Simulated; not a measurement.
# BN (P6_3mc): calculation of mode Grueneisen parameters

Aim: a calculation of mode Grueneisen parameters, for BN (P6_3mc), run from a script.

The COD entry's cell or inner coordinates are ideal or old and differ from later refinements, so a difference from it is no clean test against experiment.

Computed with an electronic-structure code through its Python package. Level of theory: DFT PBE, plane waves, PAW.

**1. The structure**

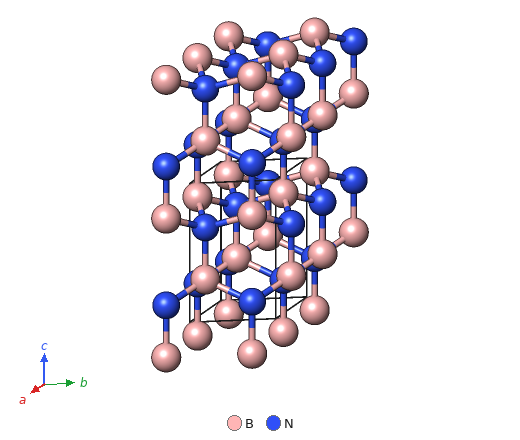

The structure that the script starts from, seen slightly off an axis (boron pink, nitrogen blue). 3×2×2 cells are drawn. Atoms on cell faces are repeated.

No structure file is read: the coordinates are typed or built in the script.

**2. The script**

Contents of gruneisen_bn.py:

```python
# -*- coding: utf-8 -*-
import dft as az
import numpy as np

vectors0 = np.array([
    [2.536, 0.0, 0.0],
    [-1.268, 2.19624, 0.0],
    [0.0, 0.0, 4.199],
])
sites = [
    ("B", [2 / 3, 1 / 3, 0.0]),
    ("B", [1 / 3, 2 / 3, 0.5]),
    ("N", [2 / 3, 1 / 3, 0.375]),
    ("N", [1 / 3, 2 / 3, 0.875]),
]


def crystal_on(cell):
    crystal = az.Crystal(lattice=az.Lattice.of(cell))
    for symbol, position in sites:
        crystal = crystal.atom(symbol, position)
    return crystal


def main():
    modes = {}
    for scale in (1 - 0.01, 1.0, 1 + 0.01):
        base = (
            crystal_on(vectors0 * scale ** (1 / 3)).calculation()
            .functional("PBE")
            .occupations("fixed")
            .scf(tolerance=1e-09)
            .kpoints(12, 12, 6)
            .phonons("dfpt")
        )
        modes[scale] = np.sort(base.run().phonons.gamma_omega_inv_cm)
        print(f"V/V0 = {scale:.2f}:", np.round(modes[scale], 1) + 0.0)

    low, middle, high = modes.values()
    for w0, w1, w2 in zip(low, middle, high):
        if min(w0, w1, w2) > 5:
            print(f"{w1:8.1f} 1/cm   gamma = {-np.log(w2 / w0) / np.log((1 + 0.01) / (1 - 0.01)):6.2f}")


if __name__ == "__main__":
    main()
```

**3. The calls as engine input**

The engine receives this input (first run):

```yaml
crystal:
  lattice:
    - [2.5275183312943446, 0.0, 0.0]
    - [-1.2637591656471723, 2.1888946608524806, 0.0]
    - [0.0, 0.0, 4.184956416839492]
  atoms:
    - { symbol: B, position: [0.6666666666666666, 0.3333333333333333, 0.0] }
    - { symbol: B, position: [0.3333333333333333, 0.6666666666666666, 0.5] }
    - { symbol: "N", position: [0.6666666666666666, 0.3333333333333333, 0.375] }
    - { symbol: "N", position: [0.3333333333333333, 0.6666666666666666, 0.875] }
kpoints:
  mp_grid:
    grid: [12, 12, 6]
hamiltonian:
  xc: pbe
scf:
  convergence:
    dr2_threshold: 1.0e-09
  occupations:
    method: fixed
phonons:
  method: dfpt
```

**4. The run**

Run with:

```bash
$ python gruneisen_bn.py
```

Log:

```text
DeckWarning: basis.ecutwfc = 420 eV, auto-derived from the records' recommended cutoffs: set by B (normal level)
V/V0 = 0.99: [   0.     0.     0.   474.6  474.6  985.   986.9  986.9 1038.9 1082.9
 1082.9 1130.6]
V/V0 = 1.00: [   0.     0.     0.   473.6  473.6  971.4  972.4  972.4 1026.1 1069.7
 1069.7 1123.5]
V/V0 = 1.01: [   0.     0.     0.   472.7  472.7  958.   958.1  958.1 1013.5 1056.8
 1056.8 1116.5]
   473.6 1/cm   gamma =   0.20
   473.6 1/cm   gamma =   0.20
   971.4 1/cm   gamma =   1.39
   972.4 1/cm   gamma =   1.48
   972.4 1/cm   gamma =   1.48
  1026.1 1/cm   gamma =   1.24
  1069.7 1/cm   gamma =   1.22
  1069.7 1/cm   gamma =   1.22
  1123.5 1/cm   gamma =   0.63
```

(Warnings from the package without file and line.)

Wall time 46 s (1 thread of Intel Xeon 6975P-C (Granite Rapids), shared host); peak memory 0.64 GiB.

**5. What changed from run to run**

The engine's inputs for the other runs:

Run 2, against run 1:

```diff
@@ -3,3 +3,3 @@
-    - [2.5275183312943446, 0.0, 0.0]
-    - [-1.2637591656471723, 2.1888946608524806, 0.0]
-    - [0.0, 0.0, 4.184956416839492]
+    - [2.536, 0.0, 0.0]
+    - [-1.268, 2.19624, 0.0]
+    - [0.0, 0.0, 4.199]
```

Run 3, against run 1:

```diff
@@ -3,3 +3,3 @@
-    - [2.5275183312943446, 0.0, 0.0]
-    - [-1.2637591656471723, 2.1888946608524806, 0.0]
-    - [0.0, 0.0, 4.184956416839492]
+    - [2.544425311062738, 0.0, 0.0]
+    - [-1.272212655531369, 2.203536532006478, 0.0]
+    - [0.0, 0.0, 4.212950268593232]
```

**6. The runs side by side**

From the records of these 3 runs:

| run | volume (Å³/atom) | energy from run 3 (meV/atom) | gap on the mesh (eV) | SCF cycles in all | CPU time (s) |
| --- | --- | --- | --- | --- | --- |
| 1 | 5.788 | 5.87 | 5.20 | 6 | 15 |
| 2 | 5.847 | 2.22 | 5.22 | 6 | 15 |
| 3 | 5.905 | 0.00 | 5.23 | 6 | 15 |

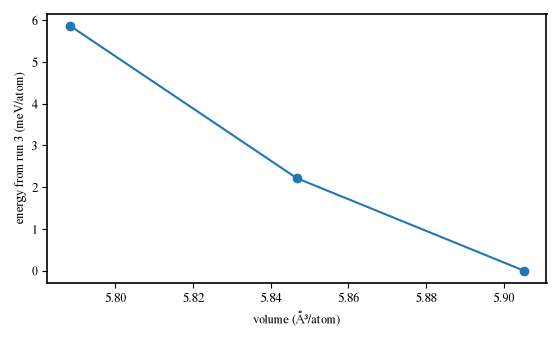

Energy against volume; lines join the points.

**7. The modes (run 1)**

Frequencies in cm⁻¹ (negative: imaginary):

| q | frequencies |
| --- | --- |
| 0.000 0.000 0.000 | 0 0 0 475 475 985 987 987 1039 1083 1083 1131 |

**8. The modes (run 2)**

Frequencies in cm⁻¹ (negative: imaginary):

| q | frequencies |
| --- | --- |
| 0.000 0.000 0.000 | 0 0 0 474 474 971 972 972 1026 1070 1070 1123 |

**9. Phonon frequencies (run 3)**

Frequencies in cm⁻¹ (negative: imaginary):

| q | frequencies |
| --- | --- |
| 0.000 0.000 0.000 | 0 0 0 473 473 958 958 958 1013 1057 1057 1116 |

**10. Results**

| quantity | value |
| --- | --- |
| mode Grüneisen parameters | 0.2 to 1.48 |
| runs compared | 3 |
| highest frequency (run 1) | 1131 cm⁻¹ |
| imaginary modes at these points (run 1) | none |
| highest frequency (run 2) | 1123 cm⁻¹ |
| imaginary modes at these points (run 2) | none |
| highest frequency (run 3) | 1116 cm⁻¹ |
| imaginary modes at these points (run 3) | none |

**Reading.** Positive parameters mean that modes soften as the crystal expands. All axes are scaled alike, which a layered or anisotropic crystal doesn't do under heat or pressure. The long-range field of a polar crystal is left out, so longitudinal optical modes near Γ lie too low. No mode at these points is imaginary. Only Γ is listed, so instabilities elsewhere in the zone are not shown. All modes computed here are real. Caveats:
- The cell isn't relaxed first, so the values belong to this volume.
- Of the deposited cell: the entry's cell lengths or inner coordinates differ somewhat from later room-temperature determinations.
- No non-analytic term is added, so at the zone centre the longitudinal optical modes of a polar crystal aren't split off.
- The ions aren't relaxed at each volume, and modes are paired by their order, which mixes them up where branches cross.
